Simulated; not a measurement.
# SiO$_{2}$: what the fields show

```
Si O
1.0
     4.95198    0.00000    0.00000
    -2.47599    4.28854    0.00000
     0.00000    0.00000    5.44567
Si O
3 6
Direct
  0.52958 0.00000 0.33333
  0.00000 0.52958 0.66667
  0.47042 0.47042 0.00000
  0.14645 0.41355 0.88092
  0.26710 0.85355 0.54759
  0.41355 0.14645 0.11908
  0.58645 0.73290 0.21425
  0.73290 0.58645 0.78575
  0.85355 0.26710 0.45241
```

Space group P3₁21.

Level of theory: DFT PBEsol, plane waves, PAW.

Core electrons are frozen (PAW), and the valence fields are smoothed inside the atomic spheres.

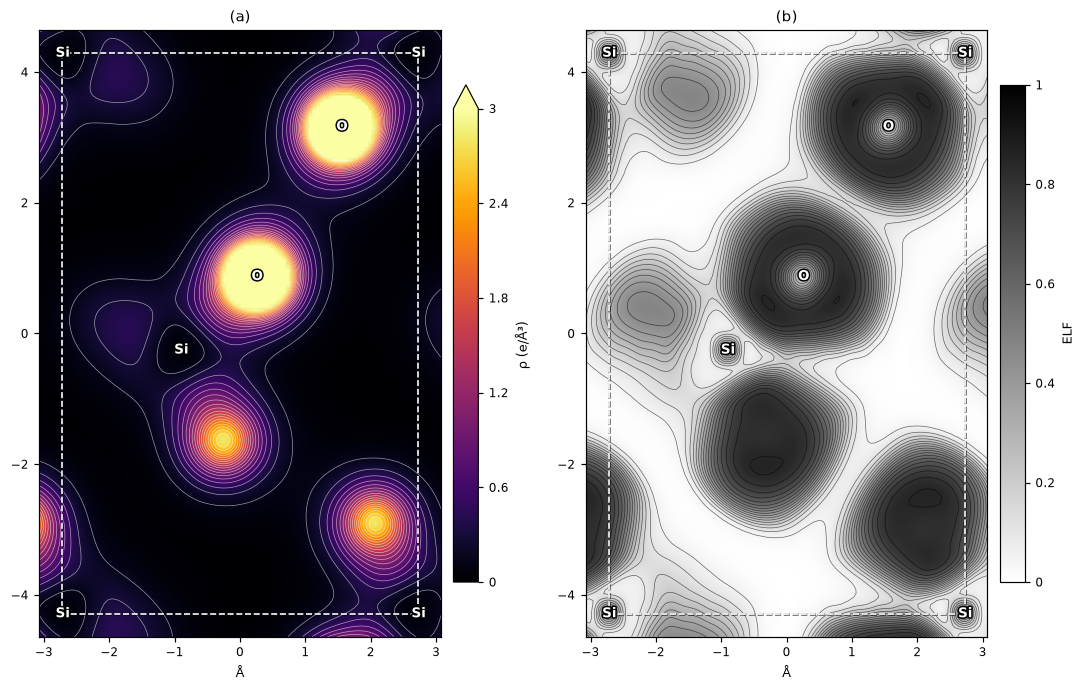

Figure 1. (a) valence electron density; (b) electron localisation function on the (110) plane of the conventional cell.

**Read the bonding off the picture.**

The plane passes through Si and O nuclei.
Atoms just off the plane (O, 0.5 Å away) can leave unmarked features too.
Si–O (1.62 Å): the density is about 1.2 e/Å³ at the midpoint; the ELF peaks at about 0.85 between the atoms: a polar covalent bond.
Between the atoms the lowest density in this plane is 0.008 e/Å³.
The ELF also peaks beside O, away from the bonds: lone-pair regions.

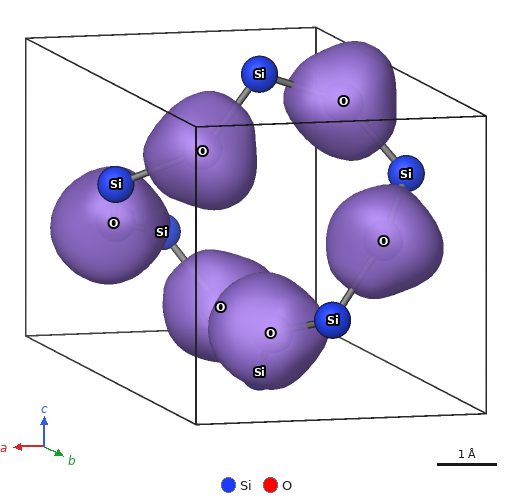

Figure 2. Isosurface of the ELF at 0.65 (purple), seen at an oblique angle. Core shells and regions of very low density are left out. Sticks mark near contacts.

**Where are the electrons localised?**

The ELF exceeds this value in six regions on O in which the atom's valence shell and bonds are merged, counted in one cell of 9 atoms. Any copies at cell faces, edges or corners count once.

**Metal or insulator at this level of theory?**

It is gapped, with a Kohn–Sham gap of 5.7 eV on the k-point mesh, an upper bound to the gap of this method.

The run behind this (9 atoms in its input) needed 55 s on one thread of Arm Neoverse V1. The host was shared, so the time is rough. The program was a development build.
